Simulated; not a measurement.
# [MnOF4]-: one molecule under many settings

Aim: run [MnOF4]- under a spread of inputs, and see what each costs and gives.

Program: an electronic-structure code, Gaussian basis. Level of theory: the settings change from run to run. These are calculated values, not measurements.

## 1. The relaxed structure

The structure was relaxed beforehand with r2SCAN-D4/def2-SVPD.

6 atoms, charge -1, spin multiplicity 1.

Atoms are counted from 1 here; the program's logs count them from 0.

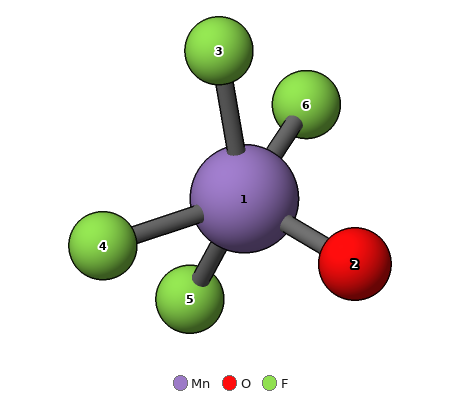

The geometry (manganese light purple, oxygen red, fluorine green); atoms are numbered from 1 in the order of the file.

## 2. HSE06/def2-TZVP

Options: charge 0, multiplicity 2, D3(BJ) dispersion.

File in.yaml:

```yaml
crystal:
  periodic: [false, false, false]
  atoms:
    - {symbol: Mn, position_ang: [0.000218, -0.000437, 0.112736]}
    - {symbol: O, position_ang: [0.003086, -0.006575, 1.636522]}
    - {symbol: F, position_ang: [1.697627, 0.013053, -0.441850]}
    - {symbol: F, position_ang: [-0.012158, 1.701437, -0.429081]}
    - {symbol: F, position_ang: [-1.699269, -0.009590, -0.435529]}
    - {symbol: F, position_ang: [0.010495, -1.697888, -0.442788]}
basis:
  gaussian: {orbitals: def2-TZVP}
magnetization: {spin_polarized: true, initial_magnetization: 1}
hamiltonian: {xc: {name: HSE06}, dispersion: d3bj}
output: {forces: true}
```

Command:

```console
$ dft run in.yaml --threads 4 --pin off --events-out ev --progress --plain --max-ram 3916MiB
```

What it wrote, shortened:

```text
Functional definition: HSE06
  name "HSE06"
  cite "Heyd, Scuseria & Ernzerhof, J. Chem. Phys. 118, 8207 (2003) doi:10.1063/1.1564060"
  cite "Krukau, Vydrov, Izmaylov & Scuseria, J. Chem. Phys. 125, 224106 (2006) doi:10.1063/1.2404663"
  cite "Heyd & Scuseria, J. Chem. Phys. 120, 7274 (2004) doi:10.1063/1.1668634"
  cite "Ernzerhof & Perdew, J. Chem. Phys. 109, 3313 (1998) doi:10.1063/1.476928"
  cite "Perdew, Burke & Ernzerhof, Phys. Rev. Lett. 77, 3865 (1996) doi:10.1103/PhysRevLett.77.3865"
  parent pbe
[...]
  # The whole range is PBE's own exchange, as in plane waves. The composition of these papers is wPBEh.
[...]
1285 factors; their error is unknown
76 factors; integrals over basis functions are off by at most 2.5e-7 eV
[...]
mean field -44219.81379673 eV, -1625.0481837635 hartree, gradient 1.6e-5 eV, S^2 0.923093; 4 other end points of the search recorded, 0 dependent functions left out
[...]
reference -44219.81384260 eV, -1625.0481854493 hartree; 35, 34 occupied and 165, 166 virtual orbitals, 1285 factors
Total energy: -44219.87910182 eV, -1625.0505836812 hartree
Atom 0 at     0.000218    -0.000437     0.112736 Å, force    -0.003390     0.006760    -1.744158 eV/Å
Atom 1 at     0.003086    -0.006575     1.636522 Å, force    -0.002258     0.005000    -1.220598 eV/Å
Atom 2 at     1.697627     0.013053    -0.441850 Å, force    -1.766056    -0.014438     0.746649 eV/Å
Atom 3 at    -0.012158     1.701437    -0.429081 Å, force     0.013316    -1.772756     0.731926 eV/Å
Atom 4 at    -1.699269    -0.009590    -0.435529 Å, force     1.768744     0.009038     0.740042 eV/Å
Atom 5 at     0.010495    -1.697888    -0.442788 Å, force    -0.010355     1.766397     0.746139 eV/Å
Dipole moment:     0.000877    -0.001854     0.463209 e Å
```

Wall time 13 s (4 threads of Arm Neoverse V1, shared host); peak memory 0.8 GiB.

Largest force 1.918 eV/Å, dipole 2.22 D, ⟨S²⟩ 0.923. The spin excess of 0.17 shows a contaminated determinant.

## 3. rPW86-PBE/def2-mTZVP

Set apart from the defaults: density fitting with def2-universal-jkfit, D3(BJ) with three-body dispersion.

Edit in.yaml of step 2 so:

```diff
@@ -10,5 +10,6 @@
 basis:
-  gaussian: {orbitals: def2-TZVP}
-magnetization: {spin_polarized: true, initial_magnetization: 1}
-hamiltonian: {xc: {name: HSE06}, dispersion: d3bj}
+  gaussian: {orbitals: def2-mTZVP, fitting: {mean_field: def2-universal-jkfit}}
+total_charge: -1
+hamiltonian: {xc: {name: rPW86-PBE}, dispersion: d3bjatm}
+scf: {omitted_lower_state_checks: [starts]}
 output: {forces: true}
```

The command is unchanged.

What it wrote, shortened:

```text
Functional definition: rPW86-PBE
  name "rPW86-PBE"
  cite "Murray, Lee & Langreth, J. Chem. Theory Comput. 5, 2754 (2009) doi:10.1021/ct900365q"
  cite "Perdew, Burke & Ernzerhof, Phys. Rev. Lett. 77, 3865 (1996) doi:10.1103/PhysRevLett.77.3865"
  parent pbe
[...]
649 factors; integrals over basis functions are off by at most 1.6e0 eV
[...]
mean field -44284.81476727 eV, -1627.4369253717 hartree, gradient 2.9e-5 eV, S^2 0.000000; 0 other end points of the search recorded, 0 dependent functions left out
[...]
reference -44284.81488387 eV, -1627.4369296566 hartree; 35, 35 occupied and 98, 98 virtual orbitals, 649 factors
Total energy: -44284.91193671 eV, -1627.4404962826 hartree
Atom 0 at     0.000218    -0.000437     0.112736 Å, force    -0.002108     0.004025    -1.065461 eV/Å
Atom 1 at     0.003086    -0.006575     1.636522 Å, force     0.004274    -0.008914     2.243402 eV/Å
Atom 2 at     1.697627     0.013053    -0.441850 Å, force     0.889744     0.007408    -0.296420 eV/Å
Atom 3 at    -0.012158     1.701437    -0.429081 Å, force    -0.006366     0.890296    -0.290587 eV/Å
Atom 4 at    -1.699269    -0.009590    -0.435529 Å, force    -0.890951    -0.004541    -0.293131 eV/Å
Atom 5 at     0.010495    -1.697888    -0.442788 Å, force     0.005407    -0.888274    -0.297803 eV/Å
Dipole moment:     0.000563    -0.001195     0.297818 e Å
Checks for a lower state left out: starts
```

Wall time 3.5 s (4 threads of Arm Neoverse V1, shared host).

Largest force 2.243 eV/Å.

## 4. r2SCAN0/def2-SVP

This run has multiplicity 3, D3(BJ) dispersion.

Edit in.yaml of step 3 so:

```diff
@@ -10,6 +10,6 @@
 basis:
-  gaussian: {orbitals: def2-mTZVP, fitting: {mean_field: def2-universal-jkfit}}
+  gaussian: {orbitals: def2-SVP}
 total_charge: -1
-hamiltonian: {xc: {name: rPW86-PBE}, dispersion: d3bjatm}
+magnetization: {spin_polarized: true, initial_magnetization: 2}
+hamiltonian: {xc: {name: r2SCAN0}, dispersion: d3bj}
 scf: {omitted_lower_state_checks: [starts]}
-output: {forces: true}
```

The command is unchanged.

What it wrote, shortened:

```text
Warning: the engine holds no damping parameters fitted to this dispersion correction and functional, so the run takes those fitted to r2scan0 beside the three-body term, which d3bj leaves out (hamiltonian.dispersion, under Limitations)
Functional definition: r2SCAN0
  name "r2SCAN0"
  cite "Bursch, Neugebauer, Ehlert & Grimme, J. Chem. Phys. 156, 134105 (2022) doi:10.1063/5.0086040"
  cite "Furness, Kaplan, Ning, Perdew & Sun, J. Phys. Chem. Lett. 11, 8208 (2020) doi:10.1021/acs.jpclett.0c02405"
  cite "Furness, Kaplan, Ning, Perdew & Sun, J. Phys. Chem. Lett. 11, 9248 (2020) doi:10.1021/acs.jpclett.0c03077"
  parent r2scan
[...]
993 factors; integrals over basis functions are off by at most 1.5e-3 eV
[...]
mean field -44214.48440115 eV, -1624.8523320885 hartree, gradient 5.8e-6 eV, S^2 2.306360; 1 other end points of the search recorded, 0 dependent functions left out
reference -44214.48444923 eV, -1624.8523338553 hartree; 36, 34 occupied and 65, 67 virtual orbitals, 993 factors
Total energy: -44214.51398917 eV, -1624.8534194280 hartree
Checks for a lower state left out: starts
```

Wall time 38 s (4 threads of Arm Neoverse V1, shared host).

⟨S²⟩ 2.306. The spin excess of 0.31 shows a contaminated determinant.

## 5. All runs side by side

```csv
level,charge,multiplicity,geometry,functions,energy (eV),time
HSE06/def2-TZVP,0,2,relaxed,200,-44219.879,13 s
rPW86-PBE/def2-mTZVP,-1,1,relaxed,133,-44284.912,3.5 s
r2SCAN0/def2-SVP,-1,3,relaxed,101,-44214.514,38 s
```

## 6. What came out

```
quantity                        value
    runs                            3
quickest  rPW86-PBE/def2-mTZVP, 3.5 s
 slowest       r2SCAN0/def2-SVP, 38 s
```

The runs differ in state or geometry as well as level, so their energies can't be set against each other. r2SCAN0/def2-SVP took 11 times as long as rPW86-PBE/def2-mTZVP. The jobs differ in tasks and options as well as level. At the r2SCAN-D4/def2-SVPD geometry and in the same state, the sound runs without point charges leave forces up to 2.24 eV/Å (rPW86-PBE/def2-mTZVP).
